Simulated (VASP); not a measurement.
## Cu2O (Cuprite) under strain

Aim: follow the gap and pressure of Cu2O (Cuprite) through compression, expansion and shear. All runs use PBEsol. Left out of this account: 1 further run (fields: a reference on another mesh). The start is a cell from a database of measured crystal structures.

Method: PBEsol; plane waves and PAW (Cu, O), in VASP 6.6.1.

### Step 1. Starting point

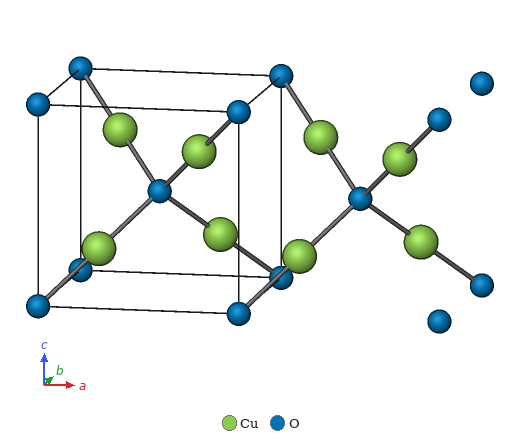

The cell as given, slightly off an axis (copper green, oxygen blue). 2×1×1 cells are drawn. Bonds to atoms that aren't drawn are left out. Some periodic images of atoms are drawn too.

### Step 2. Bands, cell as listed

The mesh alone shows little of the dispersion and can miss band extrema, so KPOINTS_OPT adds a path through the symmetry points after the self-consistent cycle. PBEsol restores the gradient expansion of exchange and is tuned for the cells of solids.

File INCAR:

```
SYSTEM = Cu2O
PREC = Accurate
ENCUT = 520
EDIFF = 1E-06
NELM = 100
ISMEAR = -1
SIGMA = 0.05
LREAL = .FALSE.
ALGO = Normal
GGA = PS
NBANDS = 44
LASPH = .TRUE.
LORBIT = 11
LWAVE = .FALSE.
LCHARG = .FALSE.
KPAR = 4
```

File POSCAR:

```
Cu2O
1.0
    4.2685000000      0.0000000000      0.0000000000
    0.0000000000      4.2685000000      0.0000000000
    0.0000000000      0.0000000000      4.2685000000
Cu O
4 2
Direct
    0.2500000000      0.2500000000      0.2500000000
    0.2500000000      0.7500000000      0.7500000000
    0.7500000000      0.7500000000      0.2500000000
    0.7500000000      0.2500000000      0.7500000000
    0.0000000000      0.0000000000      0.0000000000
    0.5000000000      0.5000000000      0.5000000000
```

File KPOINTS:

```
Automatic mesh
0
Gamma
6 6 6
0 0 0
```

File KPOINTS_OPT:

```
Line mode
16
Line-mode
Reciprocal
  0.00000000   0.00000000   0.00000000 GAMMA
  0.00000000   0.50000000   0.00000000 X

  0.00000000   0.50000000   0.00000000 X
  0.50000000   0.50000000   0.00000000 M

  0.50000000   0.50000000   0.00000000 M
  0.00000000   0.00000000   0.00000000 GAMMA

  0.00000000   0.00000000   0.00000000 GAMMA
  0.50000000   0.50000000   0.50000000 R

  0.50000000   0.50000000   0.50000000 R
  0.00000000   0.50000000   0.00000000 X

  0.50000000   0.50000000   0.00000000 M
  0.50000000   0.50000000   0.50000000 R
```

The projector-augmented-wave data sets are Cu and O (PBE family, release 64).

The run is started by

```
$ mpirun -np 4 vasp_std
```

Output:

```text
[banner, memory and clock lines left out]
running    4 mpi-ranks, on    1 nodes
 distrk:  each k-point on    1 cores,    4 groups
 distr:  one band on    1 cores,    1 groups

 POSCAR found type information on POSCAR CuO
 POSCAR found :  2 types and       6 ions
|                                                                             |
|               ----> ADVICE to this user running VASP <----                  |
|                                                                             |
|     You enforced a specific xc type in the INCAR file but a different       |
|     [... a line on the potential file left out ...]
|     I HOPE YOU KNOW WHAT YOU ARE DOING!                                     |
|                                                                             |

 LDA part: xc-table for (Slater+PW92), standard interpolation
 POSCAR, INCAR and KPOINTS ok, starting setup
 FFT: planning ... GRIDC
 FFT: planning ... GRID_SOFT
 FFT: planning ... GRID
 WAVECAR not read
 entering main loop
       N       E                     dE             d eps       ncg     rms          rms(c)
DAV:   1     0.551733328121E+03    0.55173E+03   -0.23607E+04  1776   0.199E+03
DAV:   2     0.635269393923E+02   -0.48821E+03   -0.44969E+03  1760   0.408E+02
DAV:   3    -0.302729417587E+02   -0.93800E+02   -0.87054E+02  1868   0.189E+02
DAV:   4    -0.361377742941E+02   -0.58648E+01   -0.57802E+01  2508   0.566E+01
DAV:   5    -0.362106743598E+02   -0.72900E-01   -0.72844E-01  2264   0.692E+00    0.192E+01
DAV:   6    -0.339637646841E+02    0.22469E+01   -0.43815E+01  2256   0.122E+02    0.136E+01
DAV:   7    -0.299586684086E+02    0.40051E+01   -0.12875E+01  2352   0.796E+01    0.282E+00
DAV:   8    -0.299791636896E+02   -0.20495E-01   -0.96340E-01  2440   0.598E+00    0.153E+00
DAV:   9    -0.299524950340E+02    0.26669E-01   -0.55798E-02  2204   0.264E+00    0.532E-01
DAV:  10    -0.299481388976E+02    0.43561E-02   -0.18291E-02  2404   0.197E+00    0.166E-01
DAV:  11    -0.299479519646E+02    0.18693E-03   -0.17618E-03  2580   0.493E-01    0.634E-02
DAV:  12    -0.299478852435E+02    0.66721E-04   -0.24458E-04  2464   0.168E-01    0.152E-02
DAV:  13    -0.299478861268E+02   -0.88326E-06   -0.52270E-05  2492   0.905E-02    0.605E-03
DAV:  14    -0.299478858429E+02    0.28382E-06   -0.42165E-06  1708   0.298E-02
   1 F= -.29947886E+02 E0= -.29947825E+02  d E =-.122393E-03
 Start KPOINTS_OPT (optional k-point list driver)
k-point batch [1-20\96]
       N       E                     dE             ncg
DAV:   1     0.118315407466E+05   -0.30607E+04     1788
DAV:   2     0.236076350467E+04   -0.94708E+04     1760
DAV:   3     0.558722483110E+03   -0.18020E+04     1876
DAV:   4     0.443230492029E+03   -0.11549E+03     2360
DAV:   5     0.441548149485E+03   -0.16823E+01     2112
DAV:   6     0.441509370945E+03   -0.38779E-01     2328
DAV:   7     0.441508077046E+03   -0.12939E-02     2156
DAV:   8     0.441508011475E+03   -0.65571E-04     2084
DAV:   9     0.441508007968E+03   -0.35068E-05     1548
DAV:  10     0.441508007561E+03   -0.40737E-06     1268
[...]
k-point batch [81-96\96]
       N       E                     dE             ncg
DAV:   1     0.140611385454E+05   -0.21070E+05     1424
DAV:   2     0.645509287651E+04   -0.76060E+04     1424
DAV:   3     0.505172154844E+04   -0.14034E+04     1504
DAV:   4     0.497675638808E+04   -0.74965E+02     1832
DAV:   5     0.497574037268E+04   -0.10160E+01     1696
DAV:   6     0.497571526257E+04   -0.25110E-01     1708
DAV:   7     0.497571420238E+04   -0.10602E-02     1696
DAV:   8     0.497571414528E+04   -0.57098E-04     1588
DAV:   9     0.497571414218E+04   -0.30969E-05     1312
DAV:  10     0.497571414184E+04   -0.34013E-06      916
```

The job ended after 53 s (4 MPI ranks of Intel Xeon Platinum 8259CL at 2.50GHz (Skylake/Cascade Lake), shared host; peak memory 0.95 GiB; 3 min of CPU time).

The logs omit lines about the potential files and the build; timing stands in the text.

OUTCAR, selected parts (step 2):

```text
ion  position               nearest neighbor table
   1  0.250  0.250  0.250-   5 1.85   6 1.85
   2  0.250  0.750  0.750-   5 1.85   6 1.85
   3  0.750  0.750  0.250-   5 1.85   6 1.85
   4  0.750  0.250  0.750-   5 1.85   6 1.85
   5  0.000  0.000  0.000-   1 1.85   2 1.85   3 1.85   4 1.85
   6  0.500  0.500  0.500-   1 1.85   2 1.85   3 1.85   4 1.85

  LATTYP: Found a simple cubic cell.
 ALAT       =     4.2685000000

 Subroutine GETGRP returns: Found 48 space group operations
 (whereof 24 operations were pure point group operations)

The static configuration has the point symmetry T_d .
 The point group associated with its full space group is O_h .

 Found     20 irreducible k-points:

   k-points           NKPTS =     20   k-points in BZ     NKDIM =     20   number of bands    NBANDS=     44

   dimension x,y,z NGX =    32 NGY =   32 NGZ =   32
   dimension x,y,z NGXF=    64 NGYF=   64 NGZF=   64

   ENCUT  =  520.0 eV  38.22 Ry    6.18 a.u.   7.94  7.94  7.94*2*pi/ulx,y,z

   NELECT =      56.0000    total number of electrons

 k-points in reciprocal lattice and weights: Automatic mesh
   0.00000000  0.00000000  0.00000000       0.005
   0.16666667  0.00000000  0.00000000       0.028
   0.33333333  0.00000000  0.00000000       0.028
   0.50000000  0.00000000  0.00000000       0.014
   0.16666667  0.16666667  0.00000000       0.056
   0.33333333  0.16666667  0.00000000       0.111
   0.50000000  0.16666667  0.00000000       0.056
   0.33333333  0.33333333  0.00000000       0.056
   0.50000000  0.33333333  0.00000000       0.056
[...]
0.50000000  0.50000000  0.33333333       0.028
   0.50000000  0.50000000  0.50000000       0.005

 average (electrostatic) potential at core
       1 -65.9680       2 -65.9680       3 -65.9680       4 -65.9680       5 -72.0620
       6 -72.0620

 E-fermi :   4.8332

 k-point     1 :       0.0000    0.0000    0.0000
  band No.  band energies     occupation
    ...
     24       2.9879      2.00000
     25       2.9879      2.00000
     26       4.5396      1.99439
     27       4.5396      1.99439
     28       4.5396      1.99439
     29       5.0299      0.03838
     30       5.7425      0.00000
     31       5.7425      0.00000
     32      12.4077      0.00000
     33      12.4077      0.00000
    ...

 k-point     2 :       0.1667    0.0000    0.0000
  band No.  band energies     occupation
    ...
     24       2.9659      2.00000
     25       2.9659      2.00000
     26       3.6809      2.00000
     27       4.4714      1.99856
     28       4.4714      1.99856
     29       5.2723      0.00031
     30       6.1779      0.00000
     31       6.6561      0.00000
     32      11.9335      0.00000
     33      12.2777      0.00000
    ...

 k-point     3 :       0.3333    0.0000    0.0000
  band No.  band energies     occupation
    ...
     24       2.8911      2.00000
     25       3.1491      2.00000
     26       3.1491      2.00000
     27       4.2878      1.99996
     28       4.2878      1.99996
     29       5.9304      0.00000
     30       7.2534      0.00000
     31       7.2554      0.00000
     32      10.5039      0.00000
     33      12.0208      0.00000
    ...

  Total       -1.4968537     -1.4968537     -1.4968537     -0.0000000     -0.0000000     -0.0000000
  in kB      -30.8364281    -30.8364281    -30.8364281     -0.0000000     -0.0000000     -0.0000000
  external PRESSURE =     -30.8364281 kB  Pullay stress =       0.0000000 kB

  energy-cutoff  :      520.00
  volume of cell :       77.77
      direct lattice vectors                 reciprocal lattice vectors
     4.268500000  0.000000000  0.000000000     0.234274335  0.000000000  0.000000000
     0.000000000  4.268500000  0.000000000     0.000000000  0.234274335  0.000000000
     0.000000000  0.000000000  4.268500000     0.000000000  0.000000000  0.234274335

 POSITION                                       TOTAL-FORCE (eV/Angst)
 -----------------------------------------------------------------------------------
      1.06713      1.06713      1.06713        -0.000000     -0.000000     -0.000000
      1.06713      3.20138      3.20138         0.000000      0.000000     -0.000000
      3.20138      3.20138      1.06713         0.000000     -0.000000     -0.000000
      3.20138      1.06713      3.20138        -0.000000     -0.000000      0.000000
      0.00000      0.00000      0.00000        -0.000000      0.000000     -0.000000
      2.13425      2.13425      2.13425        -0.000000      0.000000     -0.000000
 -----------------------------------------------------------------------------------
    total drift:                               -0.000000      0.000000      0.000000

  FREE ENERGIE OF THE ION-ELECTRON SYSTEM (eV)
  ---------------------------------------------------
  free  energy   TOTEN  =       -29.9478858429 eV

  energy  without entropy=      -29.9477634498  energy(sigma->0) =      -29.94782465

 total charge
# of ion       s       p       d       tot
------------------------------------------
    1        0.426   0.327   9.221   9.974
    2        0.426   0.327   9.221   9.974
    3        0.426   0.327   9.221   9.974
    4        0.426   0.327   9.221   9.974
    5        1.538   3.462   0.000   5.000
    6        1.538   3.462   0.000   5.000
--------------------------------------------------
tot          4.779   8.233  36.883  49.895

[... 3 further parts left out ...]
```

The PAW data sets were made with PBE, which is usual practice but a small mismatch for other functionals. At this level the cell is under a tension of 3.1 GPa, so at these settings it is away from equilibrium.

This step gave:

| Item | Value |
| --- | --- |
| SCF cycles | 14 |
| electrons | 56 |
| bands | 44 |
| irreducible k-points | 20 |
| symmetry operations | 48 |
| free energy (TOTEN) | -29.95 eV |
| energy at zero smearing | -29.95 eV |
| Fermi energy | 4.833 eV |
| pressure | -3.084 GPa |
| metallic | no |
| least gap on mesh and path | 0.4900 eV |
| least direct gap on mesh and path | 0.4903 eV |
| valence top at k | 0, 0, 0 |
| conduction bottom at k | 0, 0, 0 |
| least direct gap at k | 0, 0, 0 |

Electronic bands along the path, in eV, zero at the valence-band top; v1 is the highest filled band, c1 the lowest empty one:

| point | v4 | v3 | v2 | v1 | c1 | c2 | c3 | c4 |
| --- | --- | --- | --- | --- | --- | --- | --- | --- |
| Γ | -1.55 | 0.00 | 0.00 | 0.00 | 0.49 | 1.20 | 1.20 | 7.87 |
| X | -1.18 | -1.18 | -0.40 | -0.40 | 2.22 | 2.22 | 4.19 | 4.19 |
| M | -1.20 | -1.20 | -0.66 | -0.66 | 1.86 | 1.86 | 3.82 | 3.82 |
| Γ | -1.55 | 0.00 | 0.00 | 0.00 | 0.49 | 1.20 | 1.20 | 7.87 |
| R | -1.01 | -0.56 | -0.56 | -0.56 | 2.41 | 2.41 | 2.41 | 4.84 |
| X | -1.18 | -1.18 | -0.40 | -0.40 | 2.22 | 2.22 | 4.19 | 4.19 |
| jump to M | -1.20 | -1.20 | -0.66 | -0.66 | 1.86 | 1.86 | 3.82 | 3.82 |
| R | -1.01 | -0.56 | -0.56 | -0.56 | 2.41 | 2.41 | 2.41 | 4.84 |

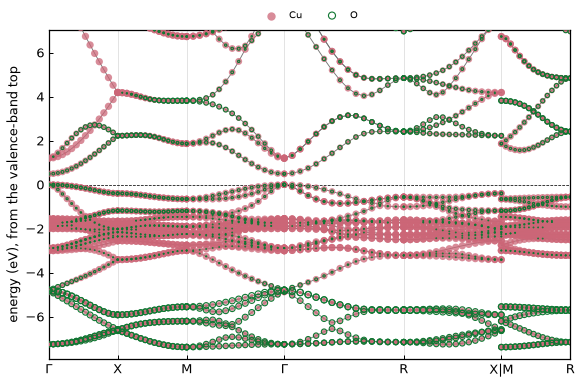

Electronic bands along the path; dots are coloured as in the legend, and their area grows with the weight.

The gap is 0.49 eV, direct at Γ.

[end of part 1 of 4]

[Lines on the potential files, build, host, timing and source positions are cut from VASP's logs without a mark.]

[Logs are printed without paths, hosts, clocks, repeated set-up lines and the standing remarks that a program may print on its own settings, such as how far it seeks lower states.]

[Hosts, paths, dates, database ids (printed as entryN), source tags and the programs' standing remarks are cut or masked in the printed files.]

[A measured line is paired with the nearest computed mode of its activity, which favours agreement.]

[In band tables of VASP the shares of atoms and orbitals are scaled to a sum of 1 inside the atoms' spheres.]
